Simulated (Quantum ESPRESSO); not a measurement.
# CaSi3Ir: which magnetic order is lowest, part 2 of 2

Does CaSi3Ir prefer parallel or opposed moments, or none?

Quantum ESPRESSO 7.5; PBEsol; plane waves with GBRV 1.5 PBEsol potentials, no spin-orbit coupling.

So far: Starting point; Start 1: ferro +.

### Step 3. Run 2, typed as antiferro q=(0,1/2,0) +−

This order needs a doubled cell of 10 atoms. The wavevector q is in fractions of the reciprocal vectors of the crystal's primitive cell, as the cells of these inputs are built from it; moments change sign between cells as cos(2π q·R).

pw.in reads:

```
&CONTROL
  calculation = 'scf'
  prefix = 'pwscf'
  outdir = './tmp'
  pseudo_dir = './pseudo'
  disk_io = 'nowf'
/
&SYSTEM
  ibrav = 0
  celldm(1) = 8
  nat = 10
  ntyp = 4
  ecutwfc = 40
  ecutrho = 280
  nbnd = 50
  occupations = 'smearing'
  smearing = 'fd'
  degauss = 0.00734986
  nspin = 2
  starting_magnetization(1) = 0
  starting_magnetization(2) = 0
  starting_magnetization(3) = 0.0667
  starting_magnetization(4) = -0.0667
/
&ELECTRONS
  conv_thr = 2d-08
  electron_maxstep = 150
  mixing_beta = 0.3
/
ATOMIC_SPECIES
Ca     40.0780 ca_pbesol_v1.uspp.F.UPF
Si     28.0850 si_pbesol_v1.uspp.F.UPF
Ir1   192.2170 ir_pbesol_v1.2.uspp.F.UPF
Ir2   192.2170 ir_pbesol_v1.2.uspp.F.UPF
CELL_PARAMETERS alat
  -0.4947547005156    0.4947547005156    1.1676812460340
   0.9895094010312   -0.9895094010312    2.3353624920680
   0.4947547005156    0.4947547005156   -1.1676812460340
ATOMIC_POSITIONS crystal
Ca      0.9999746500    0.4999873250    0.0000000000
Ca      0.9999746500    0.9999873250    0.0000000000
Si      0.4089519400    0.2044759700    0.0000000000
Si      0.4089519400    0.7044759700    0.0000000000
Si      0.2590425900    0.3795212950    0.5000000000
Si      0.2590425900    0.8795212950    0.5000000000
Si      0.7590425900    0.1295212950    0.5000000000
Si      0.7590425900    0.6295212950    0.5000000000
Ir1     0.6471182400    0.3235591200    0.0000000000
Ir2     0.6471182400    0.8235591200    0.0000000000
K_POINTS automatic
8 4 8 0 0 0
```

Run with:

```bash
$ OMP_NUM_THREADS=1 mpirun -n 4 pw.x -nk 4 -in pw.in > pw.out
```

Output:

```text
[banner, memory and clock lines left out]
Program PWSCF v.7.5 starts

     Message from routine setup:
     using ibrav=0 with symmetry is DISCOURAGED, use correct ibrav instead

     bravais-lattice index     =            0
     lattice parameter (alat)  =       8.0000  a.u.
     unit-cell volume          =    1170.7499 (a.u.)^3
     number of atoms/cell      =           10
     number of atomic types    =            4
     number of electrons       =        74.00
     number of Kohn-Sham states=           50
     kinetic-energy cutoff     =      40.0000  Ry
     charge density cutoff     =     280.0000  Ry
     scf convergence threshold =      2.0E-08
     mixing beta               =       0.3000
     number of iterations used =            8  plain     mixing
     Exchange-correlation= SLA  PW   PSX  PSC
                           (   1   4  10   8   0   0   0)

     celldm(1)=   8.000000  celldm(2)=   0.000000  celldm(3)=   0.000000
     celldm(4)=   0.000000  celldm(5)=   0.000000  celldm(6)=   0.000000

     crystal axes: (cart. coord. in units of alat)
               a(1) = (  -0.494755   0.494755   1.167681 )
               a(2) = (   0.989509  -0.989509   2.335362 )
               a(3) = (   0.494755   0.494755  -1.167681 )

     reciprocal axes: (cart. coord. in units 2 pi/alat)
               b(1) = (  0.000000  1.010602  0.428199 )
               b(2) = (  0.505301  0.000000  0.214100 )
               b(3) = (  1.010602  1.010602  0.000000 )

     PseudoPot. # 1 for Ca read from file:
     ca_pbesol_v1.uspp.F.UPF
     Pseudo is Ultrasoft + core correction, Zval = 10.0

     PseudoPot. # 2 for Si read from file:
     si_pbesol_v1.uspp.F.UPF
     Pseudo is Ultrasoft + core correction, Zval =  4.0

     PseudoPot. # 3 for Ir read from file:
     ir_pbesol_v1.2.uspp.F.UPF
     Pseudo is Ultrasoft + core correction, Zval = 15.0

     PseudoPot. # 4 for Ir read from file:
     ir_pbesol_v1.2.uspp.F.UPF
     Pseudo is Ultrasoft + core correction, Zval = 15.0

     atomic species   valence    mass     pseudopotential
     Ca               10.00    40.07800     Ca( 1.00)
     Si                4.00    28.08500     Si( 1.00)
     Ir1              15.00   192.21700     Ir( 1.00)
     Ir2              15.00   192.21700     Ir( 1.00)

     Starting magnetic structure
     atomic species   magnetization
     Ca              0.000
     Si              0.000
     Ir1             0.067
     Ir2            -0.067

      2 Sym. Ops. (no inversion) found

   Cartesian axes

     site n.     atom                  positions (alat units)
         1        Ca     tau(   1) = (   0.0000000  -0.0000000   2.3353033  )
         2        Ca     tau(   2) = (   0.4947547  -0.4947547   3.5029845  )
         3        Si     tau(   3) = (   0.0000000  -0.0000000   0.9550510  )
         4        Si     tau(   4) = (   0.4947547  -0.4947547   2.1227323  )
         5        Si     tau(   5) = (   0.4947547   0.0000000   0.6049583  )
         6        Si     tau(   6) = (   0.9895094  -0.4947547   1.7726396  )
         7        Si     tau(   7) = (   0.0000000   0.4947547   0.6049583  )
         8        Si     tau(   8) = (   0.4947547   0.0000000   1.7726396  )
         9        Ir1    tau(   9) = (   0.0000000  -0.0000000   1.5112557  )
        10        Ir2    tau(  10) = (   0.4947547  -0.4947547   2.6789369  )

     number of k points=    78  Fermi-Dirac smearing, width (Ry)=  0.0073
                       cart. coord. in units 2pi/alat
        k(    1) = (   0.0000000   0.0000000   0.0000000), wk =   0.0039062
        k(    2) = (   0.1263252   0.1263252   0.0000000), wk =   0.0156250
        k(    3) = (   0.2526505   0.2526505   0.0000000), wk =   0.0156250
        k(    4) = (   0.3789757   0.3789757   0.0000000), wk =   0.0156250
        k(    5) = (  -0.5053009  -0.5053009   0.0000000), wk =   0.0078125
        [... 73 further k-points ...]

     Dense  grid:    92561 G-vectors     FFT dimensions: (  60, 120,  60)

     Smooth grid:    39967 G-vectors     FFT dimensions: (  45,  90,  45)

     Generating pointlists ...
     new r_m :   0.3016 (alat units)  2.4132 (a.u.) for type    1
     new r_m :   0.2294 (alat units)  1.8355 (a.u.) for type    2
     new r_m :   0.2294 (alat units)  1.8355 (a.u.) for type    3
     new r_m :   0.2294 (alat units)  1.8355 (a.u.) for type    4

     Initial potential from superposition of free atoms

     starting charge      72.9857, renormalised to      74.0000

     negative rho (up, down):  3.614E-01 3.614E-01
     Starting wfcs are   68 randomized atomic wfcs

     Self-consistent Calculation

     iteration #  1     ecut=    40.00 Ry     beta= 0.30
     Davidson diagonalization with overlap
     ethr =  1.00E-02,  avg # of iterations =  3.2

     negative rho (up, down):  3.269E-01 3.269E-01

     total energy              =    -569.79050789 Ry
     estimated scf accuracy    <       3.82168364 Ry

     total magnetization       =    -0.00 Bohr mag/cell
     absolute magnetization    =     0.71 Bohr mag/cell

     iteration #  2     ecut=    40.00 Ry     beta= 0.30
     Davidson diagonalization with overlap
     ethr =  5.16E-03,  avg # of iterations =  2.0

     negative rho (up, down):  3.288E-01 3.288E-01

     total energy              =    -570.74787057 Ry
     estimated scf accuracy    <       1.46894719 Ry

     total magnetization       =    -0.00 Bohr mag/cell
     absolute magnetization    =     0.32 Bohr mag/cell

     [... further iterations left out ...]

     iteration # 13     ecut=    40.00 Ry     beta= 0.30
     Davidson diagonalization with overlap
     ethr =  2.46E-09,  avg # of iterations =  2.0

     negative rho (up, down):  3.128E-01 3.128E-01

     total energy              =    -570.87570669 Ry
     estimated scf accuracy    <       0.00000009 Ry

     total magnetization       =    -0.00 Bohr mag/cell
     absolute magnetization    =     0.00 Bohr mag/cell

     iteration # 14     ecut=    40.00 Ry     beta= 0.30
     Davidson diagonalization with overlap
     ethr =  1.24E-10,  avg # of iterations =  3.0

     negative rho (up, down):  3.128E-01 3.128E-01

     Magnetic moment per site  (integrated on atomic sphere of radius R)
     atom   1 (R=0.302)  charge=  8.5362  magn=  0.0000
     atom   2 (R=0.302)  charge=  8.5362  magn= -0.0000
     atom   3 (R=0.229)  charge=  1.8069  magn= -0.0000
     atom   4 (R=0.229)  charge=  1.8069  magn=  0.0000
     atom   5 (R=0.229)  charge=  1.7945  magn= -0.0000
     atom   6 (R=0.229)  charge=  1.7945  magn=  0.0000
     atom   7 (R=0.229)  charge=  1.7945  magn=  0.0000
     atom   8 (R=0.229)  charge=  1.7945  magn= -0.0000
     atom   9 (R=0.229)  charge= 11.5862  magn=  0.0001
     atom  10 (R=0.229)  charge= 11.5862  magn= -0.0001

     End of self-consistent calculation

     Number of k-points >= 100: set verbosity='high' to print the bands.

     the Fermi energy is    11.3446 ev

!    total energy              =    -570.87570673 Ry
     estimated scf accuracy    <          8.8E-09 Ry
     smearing contrib. (-TS)   =      -0.00905214 Ry
     internal energy E=F+TS    =    -570.86665458 Ry

     The total energy is F=E-TS. E is the sum of the following terms:
     one-electron contribution =    -164.52696047 Ry
     hartree contribution      =     118.26666028 Ry
     xc contribution           =    -150.07750277 Ry
     ewald contribution        =    -374.52885162 Ry

     total magnetization       =    -0.00 Bohr mag/cell
     absolute magnetization    =     0.00 Bohr mag/cell

     convergence has been achieved in  14 iterations
```

Wall time 6.6 min (4 MPI ranks of Arm Neoverse V2, shared host); peak memory 1.6 GiB.

Spin moment in the atom's sphere by atom:

```csv
atom,spin moment in the atom's sphere (μB)
Ca1,0.0000
Ca2,0.0000
Si3,0.0000
Si4,0.0000
Si5,0.0000
Si6,0.0000
Si7,0.0000
Si8,0.0000
Ir9,0.0001
Ir10,-0.0001
```

Read from the output:

```
smearing term TS       : 0.1232 eV
magnetization          : 0 μB
absolute magnetization : 0 μB
final state            : non-magnetic
```

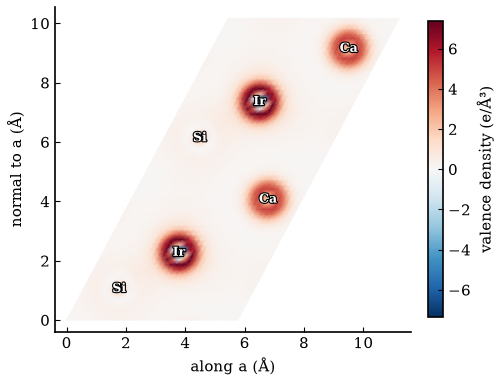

Valence density in the ab plane at fractional z = 0.000, with atoms of Ca and Si and Ir within 0.2 Å of it. It is the smooth field of the valence electrons, not physical close to the nuclei. The map starts off the cell's origin, so that atoms lie inside it.

### Step 4. Start 3: antiferro q=(1/2,1/2,1/2) +−

The cell is doubled to 10 atoms to hold this order.

pw.in reads:

```
&CONTROL
  calculation = 'scf'
  prefix = 'pwscf'
  outdir = './tmp'
  pseudo_dir = './pseudo'
  disk_io = 'nowf'
/
&SYSTEM
  ibrav = 0
  celldm(1) = 8
  nat = 10
  ntyp = 4
  ecutwfc = 40
  ecutrho = 280
  nbnd = 50
  occupations = 'smearing'
  smearing = 'fd'
  degauss = 0.00734986
  nspin = 2
  starting_magnetization(1) = 0
  starting_magnetization(2) = 0
  starting_magnetization(3) = 0.0667
  starting_magnetization(4) = -0.0667
/
&ELECTRONS
  conv_thr = 2d-08
  electron_maxstep = 150
  mixing_beta = 0.3
/
ATOMIC_SPECIES
Ca     40.0780 ca_pbesol_v1.uspp.F.UPF
Si     28.0850 si_pbesol_v1.uspp.F.UPF
Ir1   192.2170 ir_pbesol_v1.2.uspp.F.UPF
Ir2   192.2170 ir_pbesol_v1.2.uspp.F.UPF
CELL_PARAMETERS alat
  -0.9895094010312    0.9895094010312    2.3353624920680
   0.0000000000000    0.0000000000000    2.3353624920680
   0.0000000000000    0.9895094010312    0.0000000000000
ATOMIC_POSITIONS crystal
Ca      0.0000000000    0.9999746500    0.0000000000
Ca      0.5000000000    0.9999746500    0.0000000000
Si      0.0000000000    0.4089519400    0.0000000000
Si      0.5000000000    0.4089519400    0.0000000000
Si      0.5000000000    0.7590425900    0.5000000000
Si      0.0000000000    0.7590425900    0.5000000000
Si      0.0000000000    0.2590425900    0.5000000000
Si      0.5000000000    0.2590425900    0.5000000000
Ir1     0.0000000000    0.6471182400    0.0000000000
Ir2     0.5000000000    0.6471182400    0.0000000000
K_POINTS automatic
4 8 8 0 0 0
```

Output:

```text
     [... lines left out ...]
Program PWSCF v.7.5 starts
     [... lines left out ...]
     number of atoms/cell      =           10
     [... lines left out ...]
     number of electrons       =        74.00
     number of Kohn-Sham states=           50
     kinetic-energy cutoff     =      40.0000  Ry
     charge density cutoff     =     280.0000  Ry
     scf convergence threshold =      2.0E-08
     [... lines left out ...]
      8 Sym. Ops. (no inversion) found
     [... lines left out ...]
     number of k points=    39  Fermi-Dirac smearing, width (Ry)=  0.0073
     [... lines left out ...]
     iteration # 14     ecut=    40.00 Ry     beta= 0.30
     [... lines left out ...]
     Magnetic moment per site  (integrated on atomic sphere of radius R)
     atom   1 (R=0.302)  charge=  8.5363  magn=  0.0000
     atom   2 (R=0.302)  charge=  8.5362  magn= -0.0000
     atom   3 (R=0.229)  charge=  1.8071  magn= -0.0000
     atom   4 (R=0.229)  charge=  1.8071  magn=  0.0000
     atom   5 (R=0.229)  charge=  1.7945  magn=  0.0000
     atom   6 (R=0.229)  charge=  1.7945  magn= -0.0000
     atom   7 (R=0.229)  charge=  1.7945  magn=  0.0000
     atom   8 (R=0.229)  charge=  1.7945  magn= -0.0000
     atom   9 (R=0.229)  charge= 11.5861  magn=  0.0001
     atom  10 (R=0.229)  charge= 11.5861  magn= -0.0001
     [... lines left out ...]
     the Fermi energy is    11.3446 ev
!    total energy              =    -570.87570673 Ry
     estimated scf accuracy    <          9.0E-09 Ry
     smearing contrib. (-TS)   =      -0.00905217 Ry
     [... lines left out ...]
     total magnetization       =     0.00 Bohr mag/cell
     absolute magnetization    =     0.00 Bohr mag/cell
     convergence has been achieved in  14 iterations
```

It took 3.7 min on 4 MPI ranks; peak memory 1.4 GiB.

Spin moment in the atom's sphere by atom:

```csv
atom,spin moment in the atom's sphere (μB)
Ca1,0.0000
Ca2,0.0000
Si3,0.0000
Si4,0.0000
Si5,0.0000
Si6,0.0000
Si7,0.0000
Si8,0.0000
Ir9,0.0001
Ir10,-0.0001
```

Numbers from this step:

```
smearing term TS       : 0.1232 eV
magnetization          : 0 μB
absolute magnetization : 0 μB
final state            : non-magnetic
```

### Step 5. Run 4, typed as no spin polarisation

pw.in reads:

```
&CONTROL
  calculation = 'scf'
  prefix = 'pwscf'
  outdir = './tmp'
  pseudo_dir = './pseudo'
  disk_io = 'nowf'
/
&SYSTEM
  ibrav = 0
  celldm(1) = 8
  nat = 5
  ntyp = 3
  ecutwfc = 40
  ecutrho = 280
  nbnd = 27
  occupations = 'smearing'
  smearing = 'fd'
  degauss = 0.00734986
/
&ELECTRONS
  conv_thr = 1d-08
  electron_maxstep = 150
  mixing_beta = 0.3
/
ATOMIC_SPECIES
Ca     40.0780 ca_pbesol_v1.uspp.F.UPF
Si     28.0850 si_pbesol_v1.uspp.F.UPF
Ir    192.2170 ir_pbesol_v1.2.uspp.F.UPF
CELL_PARAMETERS alat
  -0.4947547005156    0.4947547005156    1.1676812460340
   0.4947547005156   -0.4947547005156    1.1676812460340
   0.4947547005156    0.4947547005156   -1.1676812460340
ATOMIC_POSITIONS crystal
Ca      0.9999746500    0.9999746500    0.0000000000
Si      0.4089519400    0.4089519400    0.0000000000
Si      0.2590425900    0.7590425900    0.5000000000
Si      0.7590425900    0.2590425900    0.5000000000
Ir      0.6471182400    0.6471182400    0.0000000000
K_POINTS automatic
8 8 8 0 0 0
```

Output:

```text
     [... lines left out ...]
Program PWSCF v.7.5 starts
     [... lines left out ...]
     number of atoms/cell      =            5
     [... lines left out ...]
     number of electrons       =        37.00
     number of Kohn-Sham states=           27
     kinetic-energy cutoff     =      40.0000  Ry
     charge density cutoff     =     280.0000  Ry
     scf convergence threshold =      1.0E-08
     [... lines left out ...]
      8 Sym. Ops. (no inversion) found
     [... lines left out ...]
     number of k points=    59  Fermi-Dirac smearing, width (Ry)=  0.0073
     [... lines left out ...]
     iteration # 12     ecut=    40.00 Ry     beta= 0.30
     [... lines left out ...]
     the Fermi energy is    11.3446 ev
!    total energy              =    -285.43785595 Ry
     estimated scf accuracy    <          3.0E-09 Ry
     smearing contrib. (-TS)   =      -0.00452611 Ry
     [... lines left out ...]
     convergence has been achieved in  12 iterations
```

Elapsed: 34 s, on 4 MPI ranks; peak memory 0.5 GiB; 2.2 min of CPU time.

This step gave:

| Quantity | Value |
| --- | --- |
| smearing term TS | 0.06158 eV |
| final state | non-magnetic (no spin polarisation) |

### Step 6. The states side by side

An order is kept where moments of 0.15 μB or more survive with the typed signs; meshes match where a doubled cell samples the same k points as the first cell.

Orders:

```csv
start,final state,typed order kept,energy over the lowest (meV a seeded atom),largest site moment (μB),net moment (μB a cell of the first run),mesh matched,CPU time (s)
ferro +,non-magnetic,no,0.03544,0,0,yes,278.1
"antiferro q=(0,1/2,0) +-",non-magnetic,no,0.03521,0,0,yes,1587
"antiferro q=(1/2,1/2,1/2) +-",non-magnetic,no,0.03521,0,0,yes,883.2
no spin polarisation,non-magnetic,-,0,0,0,yes,133.8
```

### Step 7. Outcome

```
lowest state found  : non-magnetic (from ferro +, antiferro q=(0,1/2,0) +-, antiferro q=(1/2,1/2,1/2) +- and no spin polarisation)
largest site moment : 0 μB
```

**Reading.** The lowest state carries no moment, and no start kept one. Only these 4 starts were compared; other wavevectors, canted and longer-period orders were not. Energies are free energies at an electronic temperature of 1160 K, which lowers moments and differences where the moments are itinerant.

[Logs and program files are shortened in this print: banners, set-up blocks, solver, clock and traceback lines can be left out without a mark of their own.]

[Logs are printed without paths, hosts, clocks, repeated set-up lines and the standing remarks that a program may print on its own settings, such as how far it seeks lower states.]

[Hosts, paths, dates, database ids (printed as entryN), source tags and the programs' standing remarks are cut or masked in the printed files.]

[Where a cell is said to come from a database of computed structures, the database is the Materials Project.]
